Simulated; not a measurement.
**Run report: CH8GaNSi, single-point calculation**

The run: single-point calculation of CH8GaNSi, SMILES [NH2][GaH][CH2][SiH3]. Method and program: RKS r2SCAN0/def2-TZVPP.

The geometry comes from this level: PBE0-D4/def2-TZVP.

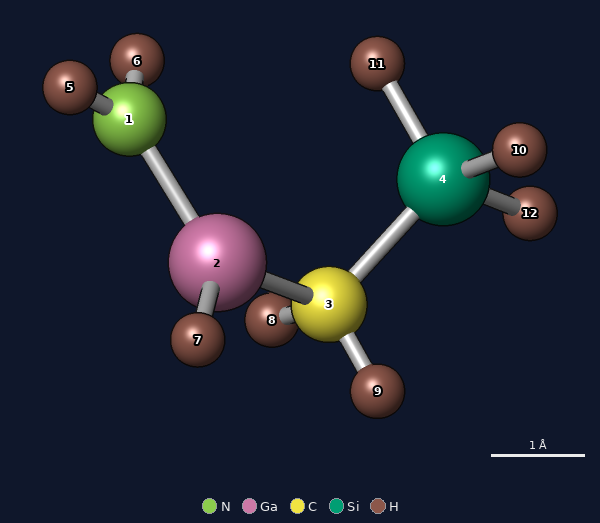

**Figure 1.** The structure as given in the input (ball-and-stick view, seen at a tilt; atoms are numbered from 1 in the order of the input). Sticks mark near contacts. Bond lengths as drawn: C–Ga 1.97 Å, C–H 1.09 to 1.10 Å, C–Si 1.86 Å, Ga–H 1.56 Å, Ga–N 1.82 Å, H–N 1.01 Å and H–Si 1.49 Å.

Summary

```json
{"quantity": "outcome", "value": "converged"}
{"quantity": "total energy", "value": "−62911.3707 eV"}
{"quantity": "SCF solution under orbital rotations", "value": "stable"}
{"quantity": "hardware", "value": "4 threads of Arm Neoverse V1, 23 GiB of memory available, shared host"}
{"quantity": "wall time", "value": "17 s (CPU time 60 s)"}
{"quantity": "peak memory", "value": "2 GiB"}
```

Input file
```yaml
crystal:
  periodic: [false, false, false]
  atoms:
    - {symbol: N, position_ang: [-0.694773, 1.979738, -0.754233]}
    - {symbol: Ga, position_ang: [0.196061, 1.294865, 0.672472]}
    - {symbol: C, position_ang: [-0.040689, -0.629489, 1.011347]}
    - {symbol: Si, position_ang: [0.402205, -1.687653, -0.456532]}
    - {symbol: H, position_ang: [-0.650498, 2.944182, -1.035081]}
    - {symbol: H, position_ang: [-1.261384, 1.433306, -1.380589]}
    - {symbol: H, position_ang: [1.076249, 2.281354, 1.504847]}
    - {symbol: H, position_ang: [-1.094327, -0.801714, 1.257320]}
    - {symbol: H, position_ang: [0.552460, -0.923588, 1.880933]}
    - {symbol: H, position_ang: [1.810407, -1.442856, -0.877146]}
    - {symbol: H, position_ang: [-0.479006, -1.358587, -1.611588]}
    - {symbol: H, position_ang: [0.260195, -3.144659, -0.177749]}
basis:
  gaussian: {orbitals: def2-TZVPP, final_grid: {core_spheres: 5, valence_spheres: 4, degree: 11}}
hamiltonian: {xc: {name: r2SCAN0}}
accuracy: high
```

Launch command:
```bash
dft run in.yaml --threads 4 --pin off --events-out ev --progress --plain --max-ram 10444MiB
```

Output
```
Functional definition: r2SCAN0
  name "r2SCAN0"
  cite "Bursch, Neugebauer, Ehlert & Grimme, J. Chem. Phys. 156, 134105 (2022) doi:10.1063/5.0086040"
  cite "Furness, Kaplan, Ning, Perdew & Sun, J. Phys. Chem. Lett. 11, 8208 (2020) doi:10.1021/acs.jpclett.0c02405"
  cite "Furness, Kaplan, Ning, Perdew & Sun, J. Phys. Chem. Lett. 11, 9248 (2020) doi:10.1021/acs.jpclett.0c03077"
  parent r2scan
  parameter a = 0.25
  parameter k0 = 0.174
  parameter k1 = 0.065
  parameter a1 = 4.9479
  exchange = (1 - a)*r2scan_x(k0 = k0, k1 = k1, a1 = a1) + a*exact_x
  correlation = r2scan_c
4657 factors; integrals over basis functions are off by at most 4.7e-8 eV
mean field evaluation 1: about -62900.0613 eV, gradient 7.6e1 eV
mean field evaluation 2: about -62883.7027 eV, gradient 1.1e2 eV
mean field evaluation 4: about -62911.1879 eV, gradient 8.0e0 eV
mean field evaluation 8: about -62911.3702 eV, gradient 5.0e-1 eV
mean field evaluation 16: about -62911.3707 eV, gradient 1.7e-4 eV
mean field -62911.37073383 eV, -2311.9502316095 hartree, gradient 9.9e-8 eV, S^2 0.000000; 0 other end points of the search recorded, 0 dependent functions left out
reference -62911.37073498 eV, -2311.9502316519 hartree; 33, 33 occupied and 231, 231 virtual orbitals, 4657 factors
Total energy: -62911.37073498 eV, -2311.9502316519 hartree
```
